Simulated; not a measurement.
Single-point calculation of Cr

The run: single-point calculation of Cr (P6₃/mmc, 2 atoms in the cell). Method and program: DFT r2SCAN, scalar-relativistic, plane waves, PAW, no spin polarisation.

The structure derives from an entry of the Crystallography Open Database. It belongs to a series of runs on one base structure; here: the database's cell and atoms. Figures and captions count atoms from 1; the log counts them from 0 in places.

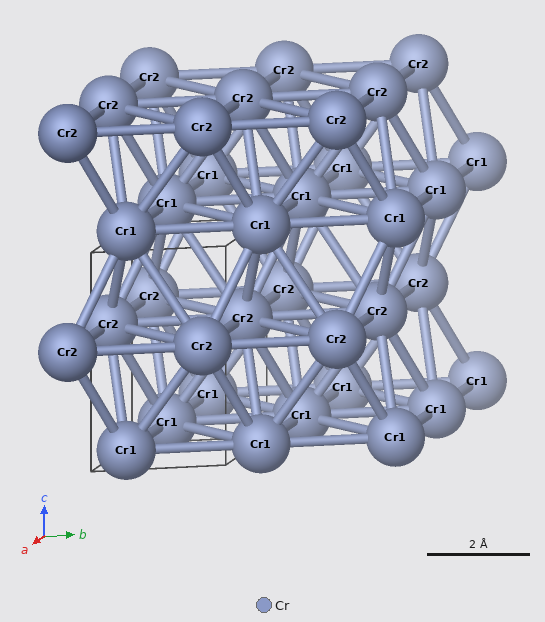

The structure (ball-and-stick view of the cell of the calculation, repeated 3 × 3 × 2, seen slightly off an axis; atoms are numbered from 1 in the order of the input). An atom can appear more than once, as a periodic image. Near neighbours in the periodic cell (some may lie outside the picture): Cr has 12 Cr at 2.71 Å.

Results in brief

| quantity | value |
| --- | --- |
| outcome | converged |
| space group (tolerance 0.01 Å) | P6₃/mmc (194) |
| electrons treated | 28 |
| free energy | −6763.2190 eV |
| Fermi energy | 15.146 eV |
| gap on the k-point mesh | none (metallic) |
| pressure | −32.35 GPa |
| largest force (length of the vector) | under 0.001 eV/Å |
| hardware | 1 thread of Arm Neoverse V1, 24 GiB of memory available, shared host |
| wall time | 18 s |
| peak memory | 0.43 GiB |

Notes

The run has no spin polarisation, so a magnetic state may lie lower. The cell is under a tension of 32 GPa at this level, so it is not at its equilibrium volume.

The input
```yaml
crystal:
  lattice:
    - [2.714, 0.0, 0.0]
    - [-1.357, 2.3503929459, 0.0]
    - [0.0, 0.0, 4.41]
  atoms:
    - { symbol: Cr, position: [0.3333333333, 0.6666666667, 0.25] }
    - { symbol: Cr, position: [0.6666666667, 0.3333333333, 0.75] }
basis:
  ecutwfc: 500
kpoints:
  mp_grid: { grid: [18, 18, 10] }
hamiltonian:
  xc: r2scan
scf:
  occupations: { method: gaussian, width: 0.1 }
output:
  forces: true
  stress: true
  eigenvalues: true
  populations: true
```

Launched with:
```bash
dft run input.yaml --threads 1 --pin off --max-ram 2560MiB --backend cpu --events-out ev --progress --plain --runs-dir out
```

What the program printed
```
Engine: dft, aarch64-unknown-linux-gnu
Pseudopotentials: kind: paw
Pseudopotential: Cr, paw, valence charge 14, recommended cutoff 500 eV (meta_gga), Cr.paw
Functional definition: r2SCAN
  parameter k0 = 0.174
  parameter k1 = 0.065
  parameter a1 = 4.9479
  exchange = r2scan_x(k0 = k0, k1 = k1, a1 = a1)
  correlation = r2scan_c
Crystal: 2 atoms, lattice volume = 28.131 Å³
Basis set: ecut = 500 eV, 701 PW (Γ), exchange–correlation on 80×80×144 points (64 copies of the dense FFT grid, shifted against one another)
Bands: 18, of which v1, the nominal top of the filled ones, is band 14 counted from 1 (13 counted from 0)
Symmetry: 24 space group operations
Space group: P63/mmc (ITA 194), of the structure as read, at distance tolerance 3.0e-5 Å
k-points: 222 of 3240
Non-local potential: Cr, projectors of the file, l = 0: 3, l = 1: 2, l = 2: 3, l = 3: 1
PAW form: soft (Blöchl's): semilocal exchange-correlation on the pseudo side does not see the compensation charge
PAW frozen core: Cr, regenerated for the run's functional (the file was generated under x = pbe(κ = 0.804, μ = 0.2195149727645171), c = pbe(β = 0.06672455060314922))
PAW one-centre angular grid: Cr, 590 points (default); XC on 160 Gauss nodes
Initial density: superposition of atomic densities (neutral atoms: chi_scale 0, normalization atom), corrected by the library's trained network
Initial wavefunctions: pseudopotential atomic-orbital guess
Functional: x = r2scan, c = r2scan; τ floored in thin density (d = 2e-4 eV/Å³)
SCF iter   1: F=—  HF=-6763.215394 eV  |F-HF|=—  |Δ(HF+E_count)|=         —  Δρ=8.93e-3  dr2=1.34e-2  dr2_τ=1.41e-2  ethr=1.77e-3  ⟨swp⟩=3.8  Hψ=14443  notcnv=0
preconditioner: auto → none  [metal: Δε(μ)=0.001 eV  Ē_g=3.018 eV  σ=0.100 eV  W_gap=0.00  n_scr=8 (ndim 8)  ℏωp=24.3 eV  f_vac=0.000  D(μ)=5.25/eV (n_scr^D=98)  sad-step TF]
SCF iter   2: F=—  HF=-6763.216345 eV  |F-HF|=—  |Δ(HF+E_count)|=   9.51e-4  Δρ=4.12e-3  dr2=1.52e-3  dr2_τ=2.74e-4  ethr=4.80e-5  ⟨swp⟩=3.0  Hψ=9763  notcnv=0  defer=5
SCF iter   3: F=—  HF=-6763.217918 eV  |F-HF|=—  |Δ(HF+E_count)|=   1.57e-3  Δρ=2.33e-3  dr2=3.40e-4  dr2_τ=7.16e-5  ethr=5.42e-6  ⟨swp⟩=2.1  Hψ=5360  notcnv=0  defer=5
SCF iter   4: F=—  HF=-6763.218780 eV  |F-HF|=—  |Δ(HF+E_count)|=   8.63e-4  Δρ=1.18e-3  dr2=1.10e-4  dr2_τ=1.76e-5  ethr=1.22e-6  ⟨swp⟩=2.0  Hψ=5440  notcnv=0  defer=5
SCF iter   5: F=—  HF=-6763.218990 eV  |F-HF|=—  |Δ(HF+E_count)|=   2.10e-4  Δρ=2.71e-4  dr2=5.27e-6  dr2_τ=1.15e-6  ethr=3.93e-7  ⟨swp⟩=2.6  Hψ=6832  notcnv=0  defer=5
SCF iter   6: F=—  HF=-6763.218985 eV  |F-HF|=—  |Δ(HF+E_count)|=   4.71e-6  Δρ=3.64e-5  dr2=1.38e-7  dr2_τ=1.60e-8  ethr=1.88e-8  ⟨swp⟩=2.5  Hψ=6891  notcnv=0  defer=5
SCF iter   7: F=-6763.218985 eV  HF=-6763.218985 eV  |F-HF|=3.36e-9  |Δ(HF+E_count)|=   1.22e-7  Δρ=7.59e-6  dr2=9.82e-9  dr2_τ=4.97e-10  ethr=3.57e-10  ⟨swp⟩=4.2  Hψ=12367  notcnv=0
the search or the solves at the SCF's close seem to have found levels that the self-consistency loop had missed (the run counts 1). By its estimate they hold under 1e-12 electrons; where the run keeps them, the occupations were computed again with them
SCF 1 converged in 7 iterations: F = -6763.218985 eV  dr2 = 9.82e-9
  greatest PAW one-centre occupation: 1.000 electrons in one spin orbital (limit 2), on the Cr atom at site 1 (counted from 0), in its partial waves of l = 0
```

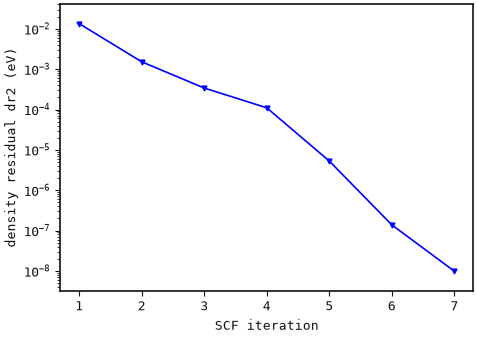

Convergence of the self-consistent field: density residual dr2 against the SCF iteration. The residual falls at every step.

```
SCF converged after 7 iterations
Free energy (F): -6763.218985 eV
Harris-Foulkes:  -6763.218985 eV  (|F-HF|=3.36e-9)
Internal energy: -6763.192469 eV  (E = F + TS)
E sigma→0 (E₀):  -6763.205727 eV
Entropy (-TS):   -0.026516 eV (-13.258 meV/atom)
Fermi energy:    15.145913 eV
--- Per-component energies (eV) ---
  E_band       = -429.282095
  E_kinetic    = 678.195337
  E_local      = -2688.781457  (includes V_loc(G=0)·N_el)
  E_nonlocal   = 156.249083
  E_hartree    = 1142.949887
  E_xc         = -271.883624
  E_vxc        = -395.564952  (∫ρ·V_xc dr)
  E_paw        = -2402.555552  (= ΣΔE_a)
  E_vpaw       = -490.316904  (= ΣTr[D̂ρ^β])
  E_aug_tail   = 0.000475  (compensation charges beyond the density's cutoff)
  E_vtau       = 25.030401  (kinetic-family band-sum trace: ∫τ·v_τ [+ j·A + Jᵃ·Aᵃ] dr)
  E_ewald      = -3376.821965
  E_core_change = -0.544655  (= ΣΔE_core)
  E_smearing   = -0.026516  (= −TS)
  E_closure    = -0.000000  (closes the sum)
  Σ components = -6763.218985   (vs F -6763.218985, Δ=0.00e0)
--- Forces (eV/Å), atoms counted from 1 ---
  atom   1  Cr     0.00000000     0.00000000     0.00000000
  atom   2  Cr     0.00000000     0.00000000     0.00000000
  max |Σ_I F_I| component: 9.25e-18 eV/Å
--- Stress (GPa, compression-positive) ---
      -37.850461       0.000000       0.000000
        0.000000     -37.850461       0.000000
        0.000000       0.000000     -21.354314
  P = ⅓ Tr σ = -32.3517 GPa (-323.517 kbar)
--- Band table (eV; the first three rows and the last of 222) ---
  k-point 0: bands = ["-59.3139", "-59.2224", "-29.5961", "-29.1915", "-29.1915", "-29.1228", "-29.1228", "-29.0832", "7.6428", "11.5725", "14.7597", "14.8482", "14.8482", "15.2364", "15.2364", "15.4750", "15.7945", "15.7945"]
  k-point 1: bands = ["-59.3117", "-59.2247", "-29.5838", "-29.1898", "-29.1898", "-29.1245", "-29.1245", "-29.0960", "7.7358", "11.5276", "14.7230", "14.8222", "14.8222", "15.2042", "15.2042", "15.2507", "15.8639", "15.8639"]
  k-point 2: bands = ["-59.3052", "-59.2312", "-29.5482", "-29.1850", "-29.1850", "-29.1333", "-29.1294", "-29.1294", "8.0106", "11.3578", "14.6195", "14.7648", "14.7719", "14.7719", "15.1182", "15.1182", "16.0398", "16.0398"]
  k-point 221: bands = ["-59.2023", "-59.2023", "-29.5142", "-29.5142", "-29.4199", "-29.4199", "-29.1866", "-29.1866", "13.1740", "13.1740", "13.2521", "13.2521", "14.0353", "14.0353", "15.6926", "15.6926", "17.0347", "17.0347"]
--- Löwdin populations: 2 sites ---
  site symbol       q [e]
     0     Cr     13.8937
     1     Cr     13.8937
  spilling = 0.007596 (of n_electrons = 28.000000)
```

File populations.tsv
```
# site	symbol	l	j	q
# orbitals = lowdin
# n_electrons = 28.000000
# spilling = 0.007596
0	Cr	0_3S	-	1.987218
0	Cr	0_4S	-	0.786629
0	Cr	1_3P	-	5.993436
0	Cr	2_3D	-	5.126377
1	Cr	0_3S	-	1.987218
1	Cr	0_4S	-	0.786629
1	Cr	1_3P	-	5.993436
1	Cr	2_3D	-	5.126377
```
